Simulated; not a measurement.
# K₂Ga₃ seen along its three axes

K₂Ga₃ in the tetragonal space group I4/mmm; a = 6.076 Å and c = 14.580 Å. This is the relaxed structure, by PBEsol.

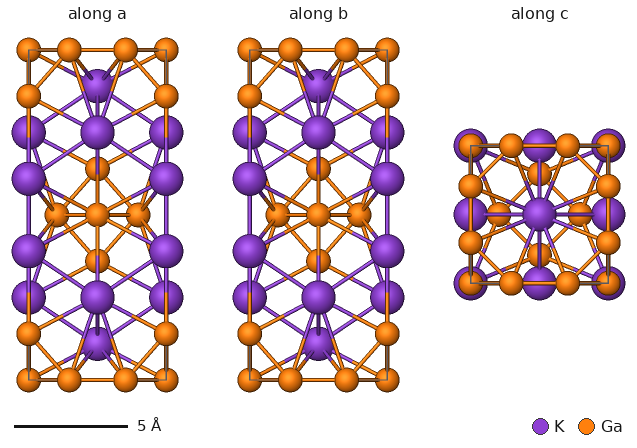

Down c the outline of the cell is a square, 6.08 Å on a side. The other two views show the cell's height c = 14.58 Å.

Atoms that lie behind one another merge in such a view: the 48 balls drawn show at 29 places down a, 29 places down b and 21 places down c.

The structure is taken as given: this run doesn't tell whether it is the form that the compound takes at room conditions.

Run time: 6.7 min on 1 thread of Arm Neoverse V2, shared host (cell relaxation, PBEsol, K2Ga3, 10 atoms, k-mesh 9×9×9, cutoff 420 eV).
